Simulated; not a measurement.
# Density of states of TlClO₃

TlClO₃, trigonal, space group R3m (No. 160); a = 6.116 Å and c = 8.726 Å. Computed with PBEsol (a plane-wave cutoff of 420 eV and 6 × 6 × 6 k-points); the density of states was taken on 10 × 10 × 10 k-points. Zero is the top of the valence band.

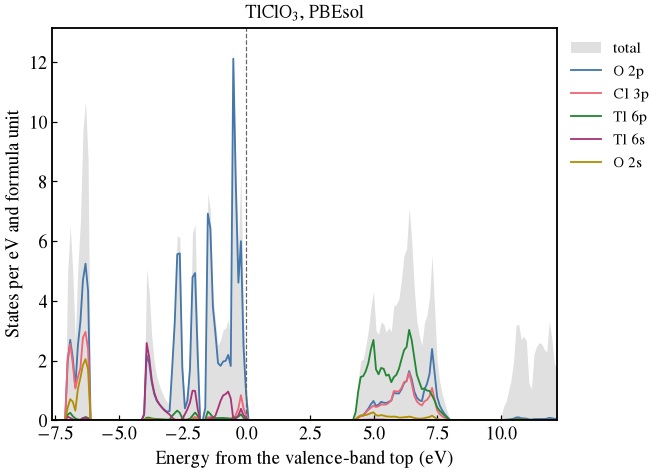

At the top of the valence band, within 1 eV of its edge, the states are mainly O 2p (80 %). Above the gap of 4.2 eV, the first 1.5 eV of empty states are a mix of Tl 6p (60 %), O 2p (15 %) and Cl 3p (13 %). The filled states in the plot form two groups, 2.2 eV from each other: 14 electrons per formula unit between −4.0 and 0.0 eV (O 2p leads) and 6 electrons per formula unit between −7.0 and −6.2 eV (O 2p leads). The tallest filled peak in the plot stands near −0.5 eV and is mostly O 2p (87 %).

PBEsol as a rule gives too small a gap. Spin–orbit coupling is left out. It splits the 6p states of Tl by over 1 eV, which narrows such gaps, often by several tenths of an eV. Whether TlClO₃ takes this structure at room conditions isn't tested here.

Measured cost: 53 s on 2 threads of Arm Neoverse N1, shared host (SCF, bands and DOS, PBEsol, TlClO3, 5 atoms, k-mesh 6×6×6, cutoff 420 eV, dense mesh 10×10×10).
